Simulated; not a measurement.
# LaRh₃B₂ seen along its three axes

LaRh₃B₂ (space group P6/mmm, No. 191), with a = 5.470 Å and c = 3.092 Å. The picture shows the structure after relaxing cell and atoms with PBEsol.

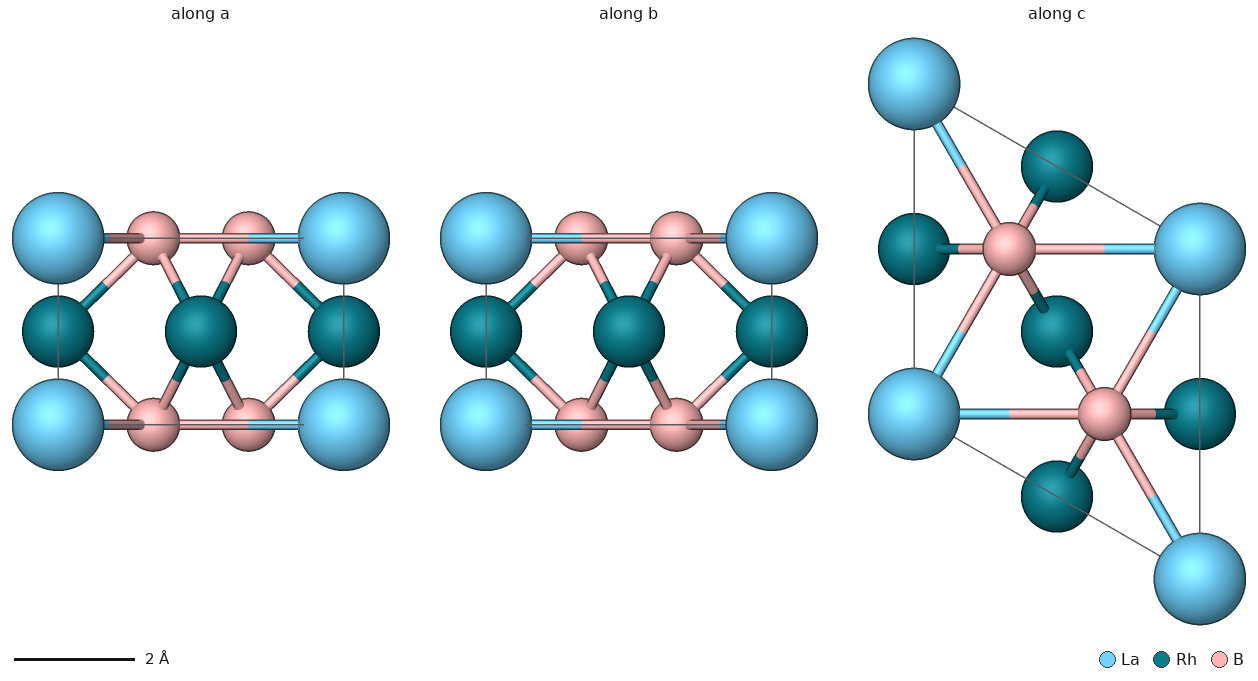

Down c the outline of the cell is a rhombus with angles of 60° and 120°, 5.47 Å on a side. The other two views show the cell's height c = 3.09 Å.

Atoms that lie behind one another merge in such a view: the 17 balls drawn show at 11 places down a, 11 places down b and 11 places down c.

Cost of the run (cell relaxation, PBEsol, LaB2Rh3, 6 atoms, k-mesh 9×9×14, cutoff 420 eV): 4.8 s of wall time on 1 × NVIDIA GB200 (shared by up to 2 runs) with 16 threads of Arm Neoverse V2, shared host.
